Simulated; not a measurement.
# Structure of InSe

InSe, monoclinic, space group C2/m (No. 12), with a = 12.203 Å, b = 4.098 Å, c = 4.126 Å and β = 109.7°. Cell and atoms were relaxed with PBEsol.

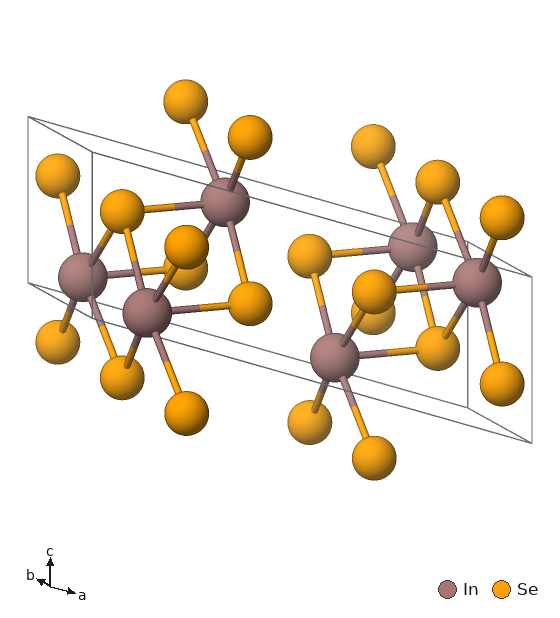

The frame is the conventional cell. Atoms beyond the cell are drawn where they complete the neighbours of those inside.

Each In has five Se neighbours, one at 2.69 Å and four at 2.91–2.92 Å, at the corners of a distorted square pyramid. The InSe₅ square pyramids share edges and corners with one another. Each Se is bound to five In. The bonds drawn link the atoms into layers; none run from one layer to the next.

With 4 formula units in a cell of 194.2 Å³ the density is 6.63 g/cm³.

Measured cost: 2.6 min on 4 threads of Arm Neoverse V1, shared host (cell relaxation, PBEsol, InSe, 4 atoms, k-mesh 10×10×8, cutoff 420 eV).
